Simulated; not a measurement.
# Infrared spectrum of MnO₂ from first principles

MnO₂ in the trigonal space group P3̄m1; a = 2.850 Å and c = 4.360 Å. Zone-centre modes computed with LDA+U by linear response, at the computed lattice constants. Each line is drawn with a width of 10 cm⁻¹, chosen for the plot; the lines are those of transverse modes, and the longitudinal ones of polar modes lie higher.

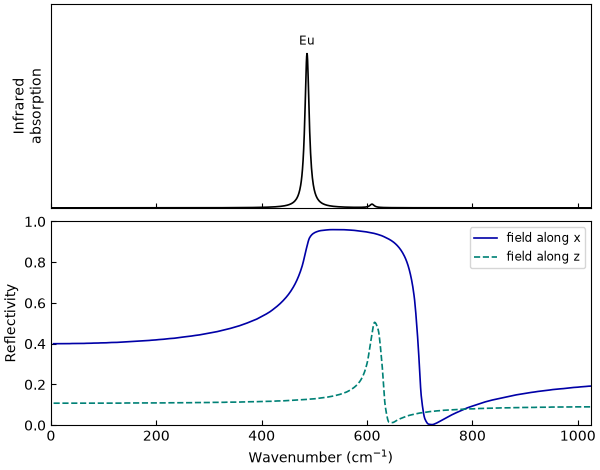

**At which wavenumber is the strongest infrared line?** 486.1 cm⁻¹.

**How many lines does the infrared spectrum show, counting those above 3 % of the strongest?** One, although there are 6 optical modes at the zone centre.

```
frequency (cm⁻¹)  modes  symmetry  infrared (strongest = 100)
           486.1      2        Eu                         100
           530.6      2        Eg                           0
           576.4      1       A1g                           0
           609.4      1       A2u                         2.3
```

With the field along x more than 80 % of the light is reflected from about 480 to 675 cm⁻¹: the reststrahlen band. The reflectivity treats each mode as an oscillator whose damping is assumed to be 2 % of its frequency.

The run says nothing on whether this crystal structure is the stable one. The run is spin-polarised and ferromagnetic; other magnetic orders weren't compared here.

Cost of the run (DFPT phonons, LDA+U, spin-polarised, MnO2, 3 atoms, k-mesh 12×12×6, cutoff 420 eV): 4 min of wall time on 2 threads of Arm Neoverse V2, shared host.
